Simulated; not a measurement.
# 1H-MoSe₂ monolayer: what Al Kα photoemission sees of the valence band

1H-MoSe₂ monolayer, with a = 3.304 Å in the plane. Computed with r²SCAN (a plane-wave cutoff of 500 eV and 12 × 12 × 1 k-points). Each shell's density of states is weighted with its atomic cross section and its angular factor (linearly polarised light, analyser at 0°) and broadened (Gaussian of 0.35 eV, Lorentzian of 0.05 eV). Atoms further below the surface count less.

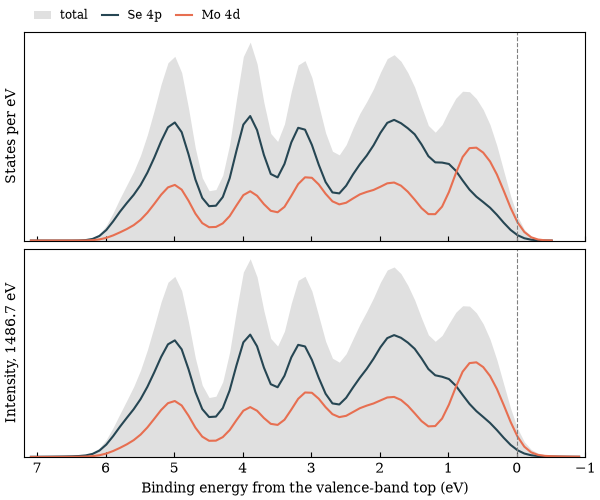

Of the intensity that the plotted states yield at 1486.7 eV no shell's share differs by more than 8 points from its share of the states, so the spectrum follows the density of states. In the plot the spectrum peaks at 0.8 eV (Mo 4d, 57 %), 1.8 eV (Se 4p, 64 %), 3.1 eV (Se 4p, 61 %), 3.9 eV (Se 4p, 62 %) and 5.0 eV (Se 4p, 65 %). Another strong line lies outside the plot: Se 4s at 12.9 eV.

Measured spectra hold satellites and a background too, and their peaks are shifted by self-energy effects.

Cost of the run (SCF, states at listed k-points, fields at the nuclei and DOS, r2SCAN, MoSe2, 3 atoms, k-mesh 12×12×1, cutoff 500 eV): 29 s of wall time on 2 threads of Arm Neoverse V2, shared host.
